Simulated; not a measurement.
# One crystal, many levels of theory: BaIBr (Pnma), part 2 of 2

What gap does each level of theory give for BaIBr (Pnma), and in what time?

Density functionals, hybrids and G0W0, plane waves, PAW. Known limits of the many-body steps: finite bands, screening cutoff and k mesh; no spin-orbit coupling in G0W0; screening cutoff under 40 eV in some runs.

So far. Step 5 (PBE0 on the 2×4×2 mesh): Over mesh and listed points the gap is 5.206 eV, direct, at k = Γ. PBE0 against LDA: 5.206 − 3.353 = +1.853 eV. The runs also differ in mesh (4×4×2 and 2×4×2), so how much of this comes from the functional alone is not known. Step 6 (G0W0@r2SCAN, 2×4×2 mesh, 1374 empty bands, screening to …): Over all 12 irreducible mesh points the G0W0 gap is 5.523 eV, direct, at k = Γ. The r2SCAN gap of this run on the mesh is 3.992 eV.

In doubt: masses and optical values from hybrid runs of this build are listed as unsure (steps 7, 8), which bears on the screening that GW takes from such a start.

### Step 7. G0W0@HSE06, 2×4×2 mesh, 638 empty bands, screening to 72 eV

This step: G0W0 on HSE06, plane waves, PAW.

The input, input.yaml:

```yaml
crystal:
  lattice:
    - [8.81446039, 0.0, 0.0]
    - [0.0, 5.12429103, 0.0]
    - [0.0, 0.0, 10.19167839]
  atoms:
    - { symbol: Ba, position: [0.72882454, 0.25, 0.37513703] }
    - { symbol: Ba, position: [0.27117546, 0.75, 0.62486297] }
    - { symbol: Ba, position: [0.77117546, 0.75, 0.87513703] }
    - { symbol: Ba, position: [0.22882454, 0.25, 0.12486297] }
    - { symbol: I, position: [0.47161056, 0.25, 0.83177655] }
    - { symbol: I, position: [0.52838944, 0.75, 0.16822345] }
    - { symbol: I, position: [0.02838944, 0.75, 0.33177655] }
    - { symbol: I, position: [0.97161056, 0.25, 0.66822345] }
    - { symbol: Br, position: [0.8564719, 0.25, 0.06668585] }
    - { symbol: Br, position: [0.1435281, 0.75, 0.93331415] }
    - { symbol: Br, position: [0.6435281, 0.75, 0.56668585] }
    - { symbol: Br, position: [0.3564719, 0.25, 0.43331415] }
kpoints:
  mp_grid: { grid: [2, 4, 2] }
hamiltonian:
  xc: hse06
scf:
  occupations: { method: fixed }
gw:
  n_empty_bands: 638
  ecut_chi: 72
  qp_bands: [v2, c2]
  qp_kpoints: band_edges
  screening: { model: contour_deformation }
```

Started as:

```console
dft run input.yaml --threads 32 --pin off --max-ram 129024MiB --backend cuda --events-out ev --progress --plain --runs-dir out --devices 1 --max-vram 157GiB
```

Numbers of over 12 decimals in the logs are rounded to 6 here.

The program printed:

```text
GPUs: using 1 of 1 available (devices: 1).
[...]
Crystal: 12 atoms, lattice volume = 460.336 Å³
Basis set: ecut = 420 eV, 8947 PW (Γ)
Bands: 82, of which v1, the nominal top of the filled ones, is band 68 counted from 1 (67 counted from 0)
Symmetry: 8 space group operations
[...]
k-points: 12 of 16
[...]
1    68      4.0853   -18.1210     1.8723   -15.7019  0.8177     3.5357     3.5386  root
     1    69      9.3469    -5.2087    -3.3677    -9.0796  0.8436     9.8523     9.8502  root
     1    70      9.3469    -5.2087    -3.3677    -9.0796  0.8436     9.8523     9.8502  root
[...]
11    67      3.9547   -17.7008     1.8540   -15.2761  0.8167     3.3809     3.3841  root
    11    68      3.9547   -17.7008     1.8540   -15.2761  0.8167     3.3809     3.3841  root
    11    69     10.4530    -5.9744    -3.5631   -10.1616  0.8385    11.0806    11.0770  root
    11    70     10.4530    -5.9744    -3.5631   -10.1616  0.8385    11.0806    11.0770  root
```

Wall time 67 s (1 × NVIDIA GB200 with 32 threads of Arm Neoverse V2, shared host); peak memory 4.4 GiB.

Numbers from this step:

```
bands summed                                    : 706
RPA ε∞ on this mesh (eigenvalues)               : 3.214, 3.217, 3.218
plane waves in the screening matrix             : 629
G0W0 gap over the corrected points              : 5.496 eV
k of the valence top                            : 0, 0, 0
k of the conduction bottom                      : 0, 0, 0
starting gap on the mesh                        : 4.506 eV
Z at the valence top                            : 0.8193
Z at the conduction bottom                      : 0.8470
least direct G0W0 gap over the corrected points : 5.496 eV
```

Over all 12 irreducible mesh points the G0W0 gap is 5.496 eV, direct, at k = Γ. The HSE06 gap of this run on the mesh is 4.506 eV. The two states that bound the G0W0 gap lie that far apart at the start, so the correction of the gap is 5.496 − 4.506 = +0.990 eV. G0W0@HSE06 against G0W0@r2SCAN with 706 bands (a further run, in the table below): 5.496 − 5.359 = +0.137 eV. The runs also differ in plane-wave cutoff (500 eV and 420 eV), so how much of this comes from the start alone is not known.

### Step 8. G0W0@PBE0, 2×4×2 mesh, 638 empty bands, screening to 72 eV

This step: G0W0 on PBE0, plane waves, PAW.

input.yaml, as its differences from that of step 7:

```diff
@@ -21,3 +21,3 @@
 hamiltonian:
-  xc: hse06
+  xc: pbe0
 scf:
```

The program printed:

```text
GPUs: using 1 of 1 available (devices: 1).
[...]
Crystal: 12 atoms, lattice volume = 460.336 Å³
Basis set: ecut = 420 eV, 8947 PW (Γ)
Bands: 82, of which v1, the nominal top of the filled ones, is band 68 counted from 1 (67 counted from 0)
Symmetry: 8 space group operations
[...]
k-points: 12 of 16
[...]
1    68      3.7136   -18.1178     1.7655   -16.0642  0.8296     3.4248     3.4254  root
     1    69      9.6850    -5.1818    -3.2582    -8.7042  0.8535     9.9497     9.9492  root
     1    70      9.6850    -5.1818    -3.2582    -8.7042  0.8535     9.9497     9.9492  root
[...]
11    67      3.5787   -17.7056     1.7477   -15.6489  0.8288     3.2689     3.2696  root
    11    68      3.5787   -17.7056     1.7477   -15.6489  0.8288     3.2689     3.2696  root
    11    69     10.8037    -5.9495    -3.4412    -9.7720  0.8489    11.1861    11.1849  root
    11    70     10.8037    -5.9495    -3.4412    -9.7720  0.8489    11.1861    11.1849  root
```

Elapsed: 67 s, on 1 × NVIDIA GB200 with 32 threads; peak memory 4.4 GiB; 3.9 min of CPU time.

This step gave:

- bands summed: 706
- RPA ε∞ on this mesh (eigenvalues): 3.050, 3.052, 3.053
- plane waves in the screening matrix: 629
- G0W0 gap over the corrected points: 5.700 eV
- k of the valence top: 0, 0, 0
- k of the conduction bottom: 0, 0, 0
- starting gap on the mesh: 5.206 eV
- Z at the valence top: 0.8311
- Z at the conduction bottom: 0.8567
- least direct G0W0 gap over the corrected points: 5.700 eV

Over all 12 irreducible mesh points the G0W0 gap is 5.700 eV, direct, at k = Γ. The PBE0 gap of this run on the mesh is 5.206 eV. The two states that bound the G0W0 gap lie that far apart at the start, so the correction of the gap is 5.700 − 5.206 = +0.494 eV. G0W0@PBE0 against G0W0@HSE06 with 706 bands: 5.700 − 5.496 = +0.204 eV, with the same mesh, files and cutoffs, and both edges at the same k points.

### Step 9. Gap and time by level

Each gap is the least one over the points named; times are wall times on shared hosts, not benchmarks. A G0W0 time includes the run's own self-consistent start. Runs with listed points see these and the mesh alone, so an edge that moves elsewhere is missed. Rows marked * are further runs, not shown as steps, whose inputs differ from the G0W0 step on the same start in the columns given; solver thresholds can differ too.

```tsv
level	mesh	files, cutoff	bands summed, screening	points	gap (eV)	valence top	conduction bottom	least direct gap (eV)	time
LDA	4×4×2	soft_2 PAW, 420 eV	-	mesh and listed points	3.353	Γ	Γ	3.353	1.8 s
r2SCAN	4×4×2	soft_2 PAW, 500 eV	-	mesh and path	3.993	Γ	Γ	3.993	2.9 s
r2SCAN+SOC	4×4×2	soft_2 PAW, 500 eV	-	mesh and listed points	3.737	Γ	Γ	3.737	4.5 s
PBE0	2×4×2	soft_2 PAW, 420 eV	-	mesh and listed points	5.206	Γ	Γ	5.206	12 s
G0W0@r2SCAN*	2×4×2	soft_2 PAW, 500 eV	293, 36 eV	all 12 irreducible mesh points	5.227	Γ	Γ	5.227	9.5 s
G0W0@r2SCAN*	2×4×2	soft_2 PAW, 500 eV	706, 72 eV	all 12 irreducible mesh points	5.359	Γ	Γ	5.359	18 s
G0W0@r2SCAN	2×4×2	soft_2 PAW, 500 eV	1442, 120 eV	all 12 irreducible mesh points	5.523	Γ	Γ	5.523	42 s
G0W0@r2SCAN*	2×2×2	soft_2 PAW, 500 eV	706, 72 eV	all 8 irreducible mesh points	5.337	Γ	Γ	5.337	9.1 s
G0W0@HSE06	2×4×2	soft_2 PAW, 420 eV	706, 72 eV	all 12 irreducible mesh points	5.496	Γ	Γ	5.496	67 s
G0W0@PBE0	2×4×2	soft_2 PAW, 420 eV	706, 72 eV	all 12 irreducible mesh points	5.700	Γ	Γ	5.700	67 s
```

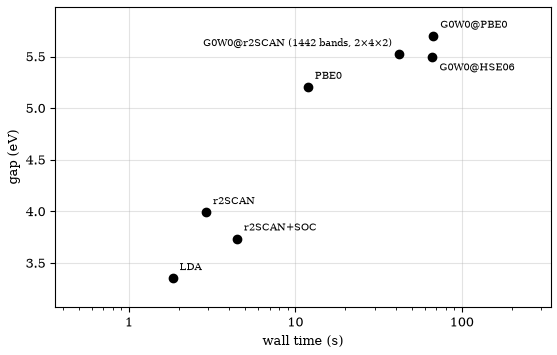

Gap against wall time for the runs shown as steps.

### Step 10. Summary of results

| Property | Result |
| --- | --- |
| LDA, over mesh and listed points | 3.353 eV |
| r2SCAN, over mesh and path | 3.993 eV |
| r2SCAN+SOC, over mesh and listed points | 3.737 eV |
| PBE0, over mesh and listed points | 5.206 eV |
| G0W0@r2SCAN (1442 bands, 2×4×2), over all 12 irreducible mesh points | 5.523 eV |
| G0W0@HSE06, over all 12 irreducible mesh points | 5.496 eV |
| G0W0@PBE0, over all 12 irreducible mesh points | 5.700 eV |
| known limits | finite bands, screening cutoff and k mesh; no spin-orbit coupling in G0W0; screening cutoff under 40 eV in some runs |

What this shows: The rows run from 3.353 eV (LDA) to 5.700 eV (G0W0@PBE0). They differ in mesh, plane-wave cutoff, bands and screening cutoff of G0W0 and the points over which the gap was sought as well as in level, so only pairs that share these are like for like. r2SCAN+SOC against r2SCAN: 3.737 − 3.993 = −0.256 eV, with the same mesh, set of files (read in its fully relativistic form for the spin-orbit run) and cutoff, and both edges at the same k points. The spin-orbit run sees mesh and listed points alone, so its gap is an upper bound: the coupling can move an edge off these points, and the change over the zone, its sign included where it is small, is not known. G0W0@PBE0 against G0W0@HSE06 with 706 bands: 5.700 − 5.496 = +0.204 eV, with the same mesh, files and cutoffs, and both edges at the same k points. G0W0@r2SCAN (1442 bands, 2×4×2) moves the gap of its own start on the mesh by 5.523 − 3.992 = +1.531 eV, between the same two levels. Both edges that r2SCAN shows over mesh and path lie at k points where levels were corrected. Levels at other points were not corrected, so a lower G0W0 gap elsewhere in the zone is not ruled out. G0W0@HSE06 moves the gap of its own start on the mesh by 5.496 − 4.506 = +0.990 eV, between the same two levels. No HSE06 run over points off the mesh is shown, so for G0W0@HSE06 the gap over the whole zone is not known. G0W0@PBE0 moves the gap of its own start on the mesh by 5.700 − 5.206 = +0.494 eV, between the same two levels. Both edges that PBE0 shows over mesh and listed points lie at k points where levels were corrected. Levels at other points were not corrected, so a lower G0W0 gap elsewhere in the zone is not ruled out. What spin-orbit coupling does to the G0W0 levels was not computed, so no sum with the G0W0 gap is formed. For G0W0@r2SCAN: from 293 bands and 36 eV to 1442 bands and 120 eV the gap moves by 5.523 − 5.227 = +0.296 eV (rung by rung 5.227, 5.359, 5.523 eV); bands and screening cutoff rise together, so their parts are not told apart. A line in one over the bands through the two highest rungs gives 5.523 + (5.523 − 5.359) × 706 / (1442 − 706) = 5.680 eV, and through the pair below 5.359 + (5.359 − 5.227) × 293 / (706 − 293) = 5.453 eV. The two differ by 0.227 eV, not under the 0.030 eV asked, so the law does not hold well over these rungs and the limit is not known. The other G0W0 rows are shown at one basis each (706 bands), so their distance from the limit is not known here. With the 2×2×2 mesh in place of the 2×4×2 mesh and all else as in the G0W0@r2SCAN row with 706 bands, the gap differs by 5.337 − 5.359 = −0.022 eV, and that of the start by 3.989 − 3.992 = −0.003 eV. The G0W0 runs are scalar-relativistic. G0W0@r2SCAN runs of this series with other atomic data on the same mesh, not shown as steps, give 5.363 eV (hard PAW, 680 eV, 726 bands, screening to 72 eV; the table's row with the same empty bands and screening cutoff has 5.359 eV); where bands and cutoffs differ too, the part of the files is not isolated. A screening cutoff under 40 eV is crude: G0W0@r2SCAN with 293 bands at 36 eV.

[Paths, hosts, dates, memory and timing lines, banners, echoed tables and standing remarks are left out of the program output.]

[Logs are printed without paths, hosts, clocks, repeated set-up lines and the standing remarks that a program may print on its own settings, such as how far it seeks lower states.]

[Runs of the session that timed out or met a known fault of the program may be left out.]

[Cells called generated may have been cut or substituted from an entry of the Crystallography Open Database or the Materials Project.]

[Hosts, paths, dates, database ids (printed as entryN), source tags and the programs' standing remarks are cut or masked in the printed files.]

[Where an RPA ε∞ is given, it is that of the G0W0 mesh and is not shown converged in it. Names of k-points follow the symmetry that the program found, which can be lower than the space group named. Band edges on a path are those of the sampled points; other points can move an edge, and change direct to indirect where valleys lie close.]

[Hybrid gaps are those of their k-mesh and are not shown converged in it.]
